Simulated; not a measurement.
# Zn_Al (+1) in a 54-atom cell of AlN (F-43m)

Aim: the structure, spin and electronic states of Zn_Al in AlN (F-43m) with charge +1. The model is a cell of 54 host atoms with 1 Al taken out and 1 Zn put in.

Method: plane-wave PAW DFT, r2SCAN; relaxation and single points of a defect supercell at fixed charge in a uniform background.

## Step 1: The structure

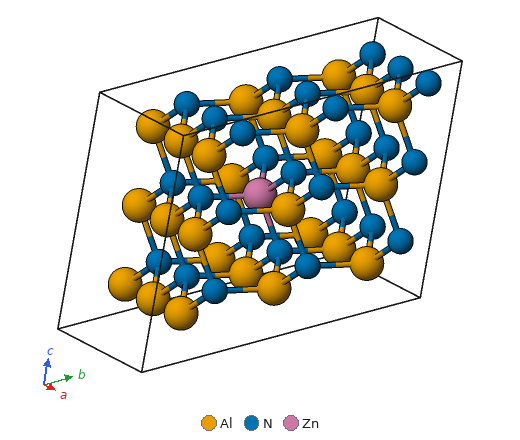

Start, viewed slightly off an axis; aluminium orange, nitrogen blue, zinc pink.

The cell holds 54 atoms: 26 Al, 27 N and 1 Zn. Cell: a = 9.269 Å, b = 9.269 Å, c = 9.269 Å, α = 60.0°, β = 60.0°, γ = 60.0°. It derives from AlN (space group F-43m). Nearest the centre at fractional (0.333, 0.667, 0.667): Zn35 at 0.00 Å, N34 at 1.89 Å, N18 at 1.89 Å, N30 at 1.89 Å, N36 at 1.89 Å, Al23 at 3.09 Å, Al31 at 3.09 Å, Al21 at 3.09 Å. The cell carries charge +1.

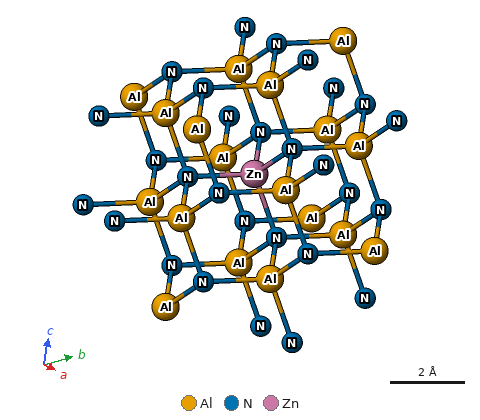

The atoms within 5 Å of the centre.

Structure file:

```xyz
54
Lattice="0.0000 6.5542 6.5542 6.5542 0.0000 6.5542 6.5542 6.5542 0.0000" Properties=species:S:1:pos:R:3 pbc="T T T"
Al    0.0000    0.0000    0.0000
N     1.0924    1.0924    1.0924
Al    2.1847    2.1847    0.0000
N     3.2771    3.2771    1.0924
Al    4.3695    4.3695    0.0000
N     5.4618    5.4618    1.0924
Al    2.1847    0.0000    2.1847
N     3.2771    1.0924    3.2771
Al    4.3695    2.1847    2.1847
N     5.4618    3.2771    3.2771
Al    6.5542    4.3695    2.1847
N     7.6466    5.4618    3.2771
Al    4.3695    0.0000    4.3695
N     5.4618    1.0924    5.4618
Al    6.5542    2.1847    4.3695
N     7.6466    3.2771    5.4618
Al    8.7389    4.3695    4.3695
N     9.8313    5.4618    5.4618
Al    0.0000    2.1847    2.1847
N     1.0924    3.2771    3.2771
Al    2.1847    4.3695    2.1847
N     3.2771    5.4618    3.2771
Al    4.3695    6.5542    2.1847
N     5.4618    7.6466    3.2771
Al    2.1847    2.1847    4.3695
N     3.2771    3.2771    5.4618
Al    4.3695    4.3695    4.3695
N     5.4618    5.4618    5.4618
Al    6.5542    6.5542    4.3695
N     7.6466    7.6466    5.4618
Al    4.3695    2.1847    6.5542
N     5.4618    3.2771    7.6466
Al    6.5542    4.3695    6.5542
N     7.6466    5.4618    7.6466
Zn    8.7389    6.5542    6.5542
N     9.8313    7.6466    7.6466
Al    0.0000    4.3695    4.3695
N     1.0924    5.4618    5.4618
Al    2.1847    6.5542    4.3695
N     3.2771    7.6466    5.4618
Al    4.3695    8.7389    4.3695
N     5.4618    9.8313    5.4618
Al    2.1847    4.3695    6.5542
N     3.2771    5.4618    7.6466
Al    4.3695    6.5542    6.5542
N     5.4618    7.6466    7.6466
Al    6.5542    8.7389    6.5542
N     7.6466    9.8313    7.6466
Al    4.3695    4.3695    8.7389
N     5.4618    5.4618    9.8313
Al    6.5542    6.5542    8.7389
N     7.6466    7.6466    9.8313
Al    8.7389    8.7389    8.7389
N     9.8313    9.8313    9.8313
```

The host's dielectric constants go in as inputs: 4.64 for the electrons alone, 8.51 with the ions, computed on the host (DFPT, PBEsol, on the r2SCAN cell), and a cell off the functional's own equilibrium shifts the ionic part.

The cell's shortest repeat is 9.3 Å.

## Step 2: Geometry, r2SCAN

Each atom starts 0.05 Å or so off its site in a random direction: a symmetric start keeps its symmetry, and would miss off-centre moves and Jahn–Teller distortions. Forces are taken at one point at (¼, ¼, ¼). The cell holds 1 electron fewer than the neutral one, with a uniform background that keeps it neutral on the whole.

Contents of qp1.relax/input.yaml:

```yaml
crystal:
  lattice:
    - [0.0, 6.55418986, 6.55418986]
    - [6.55418986, 0.0, 6.55418986]
    - [6.55418986, 6.55418986, 0.0]
  atoms:
    - { symbol: Al, position: [0.0, 0.0, 0.0] }
    - { symbol: "N", position: [0.08333333, 0.08333333, 0.08333333] }
    - { symbol: Al, position: [0.0, 0.0, 0.33333333] }
    - { symbol: "N", position: [0.08333333, 0.08333333, 0.41666667] }
    - { symbol: Al, position: [0.0, 0.0, 0.66666667] }
    - { symbol: "N", position: [0.08333333, 0.08333333, 0.75] }
    - { symbol: Al, position: [0.0, 0.33333333, 0.0] }
    - { symbol: "N", position: [0.08333333, 0.41666667, 0.08333333] }
    - { symbol: Al, position: [0.0, 0.33333333, 0.33333333] }
    - { symbol: "N", position: [0.08333333, 0.41666667, 0.41666667] }
    - { symbol: Al, position: [0.0, 0.33333333, 0.66666667] }
    - { symbol: "N", position: [0.08333333, 0.41666667, 0.75] }
    - { symbol: Al, position: [0.0, 0.66666667, 0.0] }
    - { symbol: "N", position: [0.08333333, 0.75, 0.08333333] }
    - { symbol: Al, position: [0.0, 0.66666667, 0.33333333] }
    - { symbol: "N", position: [0.08333333, 0.75, 0.41666667] }
    - { symbol: Al, position: [0.0, 0.66666667, 0.66666667] }
    - { symbol: "N", position: [0.08333333, 0.75, 0.75] }
    - { symbol: Al, position: [0.33333333, 0.0, 0.0] }
    - { symbol: "N", position: [0.41666667, 0.08333333, 0.08333333] }
    - { symbol: Al, position: [0.33333333, 0.0, 0.33333333] }
    - { symbol: "N", position: [0.41666667, 0.08333333, 0.41666667] }
    - { symbol: Al, position: [0.33333333, 0.0, 0.66666667] }
    - { symbol: "N", position: [0.41666667, 0.08333333, 0.75] }
    - { symbol: Al, position: [0.33333333, 0.33333333, 0.0] }
    - { symbol: "N", position: [0.41666667, 0.41666667, 0.08333333] }
    - { symbol: Al, position: [0.33333333, 0.33333333, 0.33333333] }
    - { symbol: "N", position: [0.41666667, 0.41666667, 0.41666667] }
    - { symbol: Al, position: [0.33333333, 0.33333333, 0.66666667] }
    - { symbol: "N", position: [0.41666667, 0.41666667, 0.75] }
    - { symbol: Al, position: [0.33333333, 0.66666667, 0.0] }
    - { symbol: "N", position: [0.41666667, 0.75, 0.08333333] }
    - { symbol: Al, position: [0.33333333, 0.66666667, 0.33333333] }
    - { symbol: "N", position: [0.41666667, 0.75, 0.41666667] }
    - { symbol: Zn, position: [0.33333333, 0.66666667, 0.66666667] }
    - { symbol: "N", position: [0.41666667, 0.75, 0.75] }
    - { symbol: Al, position: [0.66666667, 0.0, 0.0] }
    - { symbol: "N", position: [0.75, 0.08333333, 0.08333333] }
    - { symbol: Al, position: [0.66666667, 0.0, 0.33333333] }
    - { symbol: "N", position: [0.75, 0.08333333, 0.41666667] }
    - { symbol: Al, position: [0.66666667, 0.0, 0.66666667] }
    - { symbol: "N", position: [0.75, 0.08333333, 0.75] }
    - { symbol: Al, position: [0.66666667, 0.33333333, 0.0] }
    - { symbol: "N", position: [0.75, 0.41666667, 0.08333333] }
    - { symbol: Al, position: [0.66666667, 0.33333333, 0.33333333] }
    - { symbol: "N", position: [0.75, 0.41666667, 0.41666667] }
    - { symbol: Al, position: [0.66666667, 0.33333333, 0.66666667] }
    - { symbol: "N", position: [0.75, 0.41666667, 0.75] }
    - { symbol: Al, position: [0.66666667, 0.66666667, 0.0] }
    - { symbol: "N", position: [0.75, 0.75, 0.08333333] }
    - { symbol: Al, position: [0.66666667, 0.66666667, 0.33333333] }
    - { symbol: "N", position: [0.75, 0.75, 0.41666667] }
    - { symbol: Al, position: [0.66666667, 0.66666667, 0.66666667] }
    - { symbol: "N", position: [0.75, 0.75, 0.75] }
  host:
    repeats: [3, 3, 3]
    atoms:
      - { symbol: Al, position: [0.0, 0.0, 0.0] }
      - { symbol: "N", position: [0.25, 0.25, 0.25] }
total_charge: 1
basis:
  ecutwfc: 500
  xc_grid: 2
hamiltonian:
  xc: r2scan
  pseudopotentials: { kind: paw, paw: { folder: soft_1 } }
kpoints:
  mp_grid: { grid: [1, 1, 1], shift: [0.25, 0.25, 0.25] }
scf:
  occupations: { method: fixed }
  max_iter: 100
output:
  forces: true
  charged_corrections:
    epsilon: 4.64
    static_epsilon: 8.51
    defect_position: [0.333333, 0.666667, 0.666667]
relax:
  f_tol: 0.02
  max_steps: 80
  random_displacement: { amplitude: 0.05, seed: 405 }
checkpoint:
  write: "../qp1.relax.run"
  compress: false
  write_wavefunctions: true
  write_every: 100000
```

Run with:

```
> dft run input.yaml --threads 4 --pin off --max-ram 7536MiB --backend cpu --events-out ev --progress --plain --runs-dir out
```

Numbers of over 12 decimals in the logs are rounded to 6 here.

Output:

```text
[... repeated set-up lines and file paths are left out, and long positions are rounded to six places ...]
Engine: dft, aarch64-unknown-linux-gnu
Pseudopotentials: kind: paw
Pseudopotential: Al, paw, valence charge 3, recommended cutoff 500 eV (meta_gga), soft_1/Al.paw
Pseudopotential: N, paw, valence charge 5, recommended cutoff 500 eV (meta_gga), soft_1/N.paw
Pseudopotential: Zn, paw, valence charge 12, recommended cutoff 500 eV (meta_gga), soft_1/Zn.paw
Functional definition: r2SCAN
  parameter k0 = 0.174
  parameter k1 = 0.065
  parameter a1 = 4.9479
  exchange = r2scan_x(k0 = k0, k1 = k1, a1 = a1)
  correlation = r2scan_c
Crystal: 54 atoms, lattice volume = 563.102 Å³
Basis set: ecut = 500 eV, 14331 PW (Γ), exchange–correlation on 144×144×144 points (8 copies of the dense FFT grid, shifted against one another)
Bands: 166, of which v1, the nominal top of the filled ones, is band 112 counted from 1 (111 counted from 0)
Symmetry: 1 space group operations
k-points: 1
Non-local potential: Al, projectors of the file, l = 0: 2, l = 1: 2, l = 2: 1
Non-local potential: N, projectors of the file, l = 0: 2, l = 1: 2, l = 2: 1
Non-local potential: Zn, projectors of the file, l = 0: 2, l = 1: 2, l = 2: 3, l = 3: 1
PAW form: soft (Blöchl's): semilocal exchange-correlation on the pseudo side does not see the compensation charge
PAW frozen core: Al, regenerated for the run's functional (the file was generated under x = pbe(κ = 0.804, μ = 0.219515), c = pbe(β = 0.066725))
PAW frozen core: N, regenerated for the run's functional (the file was generated under x = pbe(κ = 0.804, μ = 0.219515), c = pbe(β = 0.066725))
PAW frozen core: Zn, regenerated for the run's functional (the file was generated under x = pbe(κ = 0.804, μ = 0.219515), c = pbe(β = 0.066725))
PAW one-centre angular grid: Al, 302 points (default); XC on 160 Gauss nodes
PAW one-centre angular grid: N, 302 points (default); XC on 160 Gauss nodes
PAW one-centre angular grid: Zn, 590 points (default); XC on 160 Gauss nodes
Initial density: superposition of atomic densities (chi_scale 0.1, normalization cell, long waves kept (reshape's long-wave potential 0.24 eV rms))
Initial wavefunctions: pseudopotential atomic-orbital guess
Functional: x = r2scan, c = r2scan; τ floored in thin density (d = 2e-4 eV/Å³)
SCF iter   1: F=—  HF=-27881.229351 eV  |F-HF|=—  |Δ(HF+E_count)|=         —  Δρ=1.40e-1  dr2=1.32e2  dr2_τ=1.44e1  ethr=3.10e-3  ⟨swp⟩=5.0  Hψ=539  notcnv=0  defer=52
preconditioner: auto → Resta (q_TF=auto, 2.340 Å⁻¹)  ε∞=3.3  [insulator: Δε(μ)=0.065 eV  Ē_g=15.301 eV  n_scr=112 (ndim 8)  ℏωp=23.4 eV  f_vac=0.000  ε∞_Penn≈3.3]
SCF iter   2: F=—  HF=-27848.986355 eV  |F-HF|=—  |Δ(HF+E_count)|=    3.22e1  Δρ=5.18e-2  dr2=1.26e1  dr2_τ=2.91e0  ethr=3.10e-3  ⟨swp⟩=3.0  Hψ=296  notcnv=0  defer=49
SCF iter   3: F=—  HF=-27852.067679 eV  |F-HF|=—  |Δ(HF+E_count)|=    3.08e0  Δρ=3.91e-2  dr2=9.31e0  dr2_τ=8.08e-1  ethr=3.10e-3  ⟨swp⟩=3.0  Hψ=267  notcnv=0  defer=49
SCF iter   4: F=—  HF=-27851.429216 eV  |F-HF|=—  |Δ(HF+E_count)|=   6.38e-1  Δρ=2.26e-2  dr2=2.96e0  dr2_τ=2.63e-1  ethr=3.10e-3  ⟨swp⟩=3.0  Hψ=265  notcnv=0  defer=49
SCF iter   5: F=—  HF=-27851.409200 eV  |F-HF|=—  |Δ(HF+E_count)|=   2.00e-2  Δρ=1.98e-2  dr2=2.01e0  dr2_τ=8.61e-2  ethr=1.32e-3  ⟨swp⟩=2.0  Hψ=178  notcnv=0  defer=51
SCF iter   6: F=—  HF=-27851.364280 eV  |F-HF|=—  |Δ(HF+E_count)|=   4.49e-2  Δρ=1.34e-2  dr2=1.05e0  dr2_τ=6.79e-2  ethr=8.98e-4  ⟨swp⟩=2.0  Hψ=261  notcnv=0  defer=52
SCF iter   7: F=—  HF=-27851.293952 eV  |F-HF|=—  |Δ(HF+E_count)|=   7.03e-2  Δρ=8.88e-3  dr2=3.22e-1  dr2_τ=4.04e-3  ethr=4.69e-4  ⟨swp⟩=2.0  Hψ=118  notcnv=0  defer=49
SCF iter   8: F=—  HF=-27851.358770 eV  |F-HF|=—  |Δ(HF+E_count)|=   6.48e-2  Δρ=1.61e-2  dr2=1.36e0  dr2_τ=5.42e-2  ethr=1.44e-4  ⟨swp⟩=2.0  Hψ=176  notcnv=0  defer=52  recentre
SCF iter   9: F=—  HF=-27851.285704 eV  |F-HF|=—  |Δ(HF+E_count)|=   7.31e-2  Δρ=7.62e-3  dr2=2.86e-1  dr2_τ=6.15e-3  ethr=1.44e-4  ⟨swp⟩=2.0  Hψ=204  notcnv=0  defer=52
SCF iter  10: F=—  HF=-27851.289151 eV  |F-HF|=—  |Δ(HF+E_count)|=   3.45e-3  Δρ=1.26e-2  dr2=8.02e-1  dr2_τ=3.22e-2  ethr=1.28e-4  ⟨swp⟩=1.0  Hψ=117  notcnv=0  defer=52  recentre
SCF iter  11: F=—  HF=-27851.285168 eV  |F-HF|=—  |Δ(HF+E_count)|=   3.98e-3  Δρ=9.97e-3  dr2=5.65e-1  dr2_τ=1.44e-2  ethr=1.28e-4  ⟨swp⟩=1.0  Hψ=117  notcnv=0  defer=49
SCF iter  12: F=—  HF=-27851.297580 eV  |F-HF|=—  |Δ(HF+E_count)|=   1.24e-2  Δρ=8.52e-3  dr2=3.03e-1  dr2_τ=1.07e-2  ethr=1.28e-4  ⟨swp⟩=2.0  Hψ=118  notcnv=0  defer=49
SCF iter  13: F=—  HF=-27851.283507 eV  |F-HF|=—  |Δ(HF+E_count)|=   1.41e-2  Δρ=7.18e-3  dr2=2.24e-1  dr2_τ=5.41e-3  ethr=1.28e-4  ⟨swp⟩=1.0  Hψ=117  notcnv=0  defer=49
SCF iter  14: F=—  HF=-27851.278330 eV  |F-HF|=—  |Δ(HF+E_count)|=   5.18e-3  Δρ=6.55e-3  dr2=1.87e-1  dr2_τ=5.21e-3  ethr=9.98e-5  ⟨swp⟩=1.0  Hψ=174  notcnv=0  defer=49
SCF iter  15: F=—  HF=-27851.285495 eV  |F-HF|=—  |Δ(HF+E_count)|=   7.17e-3  Δρ=7.43e-3  dr2=2.39e-1  dr2_τ=7.29e-3  ethr=8.35e-5  ⟨swp⟩=1.0  Hψ=117  notcnv=0  defer=49
SCF iter  16: F=—  HF=-27851.276165 eV  |F-HF|=—  |Δ(HF+E_count)|=   9.33e-3  Δρ=5.88e-3  dr2=1.49e-1  dr2_τ=4.52e-3  ethr=8.35e-5  ⟨swp⟩=1.0  Hψ=117  notcnv=0  defer=49
[...]
relax step   4: F+E_penalty+E_count = -27852.87410051 eV  Δ(F+E_penalty+E_count) = -1.345e-2 eV  max|allowed force component| = 1.179e-1 eV/Å  Δτ_max = 0.0175 Å  (33 SCF iters, dr2 threshold 3.80e-6 eV, accepted)
relax step   5: F+E_penalty+E_count = -27852.87636346 eV  Δ(F+E_penalty+E_count) = -2.263e-3 eV  max|allowed force component| = 3.685e-2 eV/Å  Δτ_max = 0.0074 Å  (30 SCF iters, dr2 threshold 8.68e-7 eV, accepted)
relax step   6: F+E_penalty+E_count = -27852.87682523 eV  Δ(F+E_penalty+E_count) = -4.618e-4 eV  max|allowed force component| = 2.017e-2 eV/Å  Δτ_max = 0.0033 Å  (39 SCF iters, accepted)
relax step   7: F+E_penalty+E_count = -27852.87668680 eV  Δ(F+E_penalty+E_count) = +1.384e-4 eV  max|allowed force component| = 3.267e-2 eV/Å  Δτ_max = 0.0051 Å  (30 SCF iters, rejected (line search))
[...]
relax step   8: F+E_penalty+E_count = -27852.87697331 eV  Δ(F+E_penalty+E_count) = -1.481e-4 eV  max|allowed force component| = 5.709e-3 eV/Å  Δτ_max = 0.0025 Å  (29 SCF iters, accepted)
NSCF: frozen V_eff on 1 k-points
the band table was solved once a step of the walk had ended and its energy, with any forces and stress, was formed, with the checks that follow a solve (957 applications of the Hamiltonian). They found nothing against the state; [...]
iter 1 solved again at ethr=3.36e-11 eV; its pass at ethr=3.10e-3 eV (dr2=7.53e-8 eV) is discarded
SCF iter   1: F=—  HF=-27852.876973 eV  |F-HF|=—  |Δ(HF+E_count)|=         —  Δρ=2.34e-6  dr2=3.58e-8  dr2_τ=2.31e-9  ethr=3.36e-11  ⟨swp⟩=1.0  Hψ=461  notcnv=0
SCF iter   2: F=—  HF=-27852.876974 eV  |F-HF|=—  |Δ(HF+E_count)|=   1.04e-6  Δρ=3.60e-4  dr2=8.43e-4  dr2_τ=2.64e-5  ethr=1.60e-11  ⟨swp⟩=3.0  Hψ=392  notcnv=0  recentre
SCF iter   3: F=-27852.876973 eV  HF=-27852.876973 eV  |F-HF|=2.47e-9  |Δ(HF+E_count)|=   1.04e-6  Δρ=6.97e-7  dr2=3.10e-9  dr2_τ=9.45e-11  ethr=1.60e-11  ⟨swp⟩=2.0  Hψ=408  notcnv=0
SCF 9 converged in 3 iterations: F = -27852.876973 eV  dr2 = 3.10e-9
NSCF: frozen V_eff on 1 k-points
the band table was solved once a step of the walk had ended and its energy, with any forces and stress, was formed, with the checks that follow a solve (660 applications of the Hamiltonian). They found nothing against the state; [...]
SCF converged after 3 iterations
Free energy (F): -27852.876973 eV
Harris-Foulkes:  -27852.876973 eV  (|F-HF|=2.47e-9)
Internal energy: -27852.876973 eV  (E = F + TS)
E sigma→0 (E₀):  -27852.876973 eV
Fermi energy:    6.928397 eV
--- Per-component energies (eV) ---
  E_band       = 330.844298
  E_kinetic    = 4366.762106
  E_local      = -8093.563185  (includes V_loc(G=0)·N_el)
  E_nonlocal   = 1991.218253
  E_hartree    = 3085.571324
  E_xc         = -2620.885621
  E_vxc        = -3183.156748  (∫ρ·V_xc dr)
  E_paw        = -17772.288340  (= ΣΔE_a)
  E_vpaw       = -1091.765000  (= ΣTr[D̂ρ^β])
  E_aug_tail   = -0.000101  (compensation charges beyond the density's cutoff)
  E_vtau       = 170.206294  (kinetic-family band-sum trace: ∫τ·v_τ [+ j·A + Jᵃ·Aᵃ] dr)
  E_ewald      = -8807.147733
  E_core_change = -2.543677  (= ΣΔE_core)
  E_smearing   = -0.000000  (= −TS)
  E_closure    = -0.000000  (closes the sum)
  E_deformation_potential = 17.172959  (in the stress; not in F)
  Σ components = -27852.876973   (vs F -27852.876973, Δ=0.00e0)
--- Forces (eV/Å), atoms counted from 1 ---
  atom   1  Al     0.00072291    -0.00102104    -0.00059083
  atom   2  N      0.00075882    -0.00007979     0.00091432
  [... 2 atoms left out ...]
  atom   5  Al     0.00263729    -0.00035446    -0.00359627
  [... 12 atoms left out ...]
  atom  18  N     -0.00555107     0.00346147     0.00446740
  [... 4 atoms left out ...]
  atom  23  Al     0.00079587    -0.00125249    -0.00246597
  [... 1 atom left out ...]
  atom  25  Al     0.00284361     0.00014559    -0.00008265
  [... 4 atoms left out ...]
  atom  30  N     -0.00139205     0.00036751     0.00270418
  atom  31  Al     0.00103089    -0.00259575    -0.00108976
  [... 2 atoms left out ...]
  atom  34  N     -0.00282368     0.00112892     0.00161947
  atom  35  Zn     0.00260459    -0.00436776    -0.00461072
  atom  36  N     -0.00154922     0.00326781     0.00320937
  [... 16 atoms left out ...]
  atom  53  Al     0.00121702    -0.00068981    -0.00070471
  [... 1 atom left out ...]
  max |Σ_I F_I| component: 2.25e-2 eV/Å
--- Charged-cell corrections in eV (Makov–Payne, q = +1.000 e, ε = 8.510) ---
  F (periodic)     = -27852.876973  (uncorrected; the corrections below are reported, never added to it)
  E_corr1          = +0.295917  (monopole, q²α_M/2εL)
  F Makov-Payne    = -27852.581057  (F + E_corr1; no measured alignment; for a localised charge, not one spread in a band: unchecked)
  no potential alignment in this run, which stands beside a crystal: run the host's input off dft write-host-input, and read the two finished runs by dft place-levels (neither reads a slab, a wire or a sheet, whose cell leaves a vacuum)
--- Band table (eV) ---
  k-point 0: bands = ["-8.8776", "-8.1421", "-7.7583", "-7.7567", [... 158 left out ...] "18.0220", "18.0265", "18.0332", "18.7464"]
--- Relaxed structure (8 steps of the walk, 7 accepted, 0 SCFs on fresh bases) ---
  F+E_penalty+E_count = -27852.87697331 eV   max|allowed force component| = 5.709e-3 eV/Å
  atoms:
    - { symbol: Al, position: [5.483832767110393e-5, -0.000738, 0.001465] }
    - { symbol: N, position: [0.083788, 0.082595, 0.084698] }
    [... 2 atoms left out ...]
    - { symbol: Al, position: [0.001312, 0.001802, 0.665947] }
    [... 12 atoms left out ...]
    - { symbol: N, position: [0.068318, 0.752612, 0.755920] }
    [... 4 atoms left out ...]
    - { symbol: Al, position: [0.333694, 0.000215, 0.667325] }
    [... 1 atom left out ...]
    - { symbol: Al, position: [0.331681, 0.333575, 0.003738] }
    [... 4 atoms left out ...]
    - { symbol: N, position: [0.421397, 0.400875, 0.754595] }
    - { symbol: Al, position: [0.333004, 0.666019, 0.002209] }
    [... 2 atoms left out ...]
    - { symbol: N, position: [0.420095, 0.753881, 0.402930] }
    - { symbol: Zn, position: [0.334838, 0.667125, 0.669105] }
    - { symbol: N, position: [0.420276, 0.752766, 0.754767] }
    [... 16 atoms left out ...]
    - { symbol: Al, position: [0.667766, 0.665419, 0.668038] }
    [... 1 atom left out ...]
```

It took 2.9 min on 4 threads of Arm Neoverse V1, shared host; peak memory 1.2 GiB.

[end of part 1 of 2]

[Logs are printed without paths, hosts, clocks, repeated set-up lines and the standing remarks that a program may print on its own settings, such as how far it seeks lower states.]

[Hosts, paths, dates, database ids (printed as entryN), source tags and the programs' standing remarks are cut or masked in the printed files.]

[A defect's name tells the site on which it was built; relaxed atoms can leave that site.]

[For some hosts the program warned that the k-mesh of the response run may be too coarse for force constants and the static dielectric constant; such warnings are not shown here.]
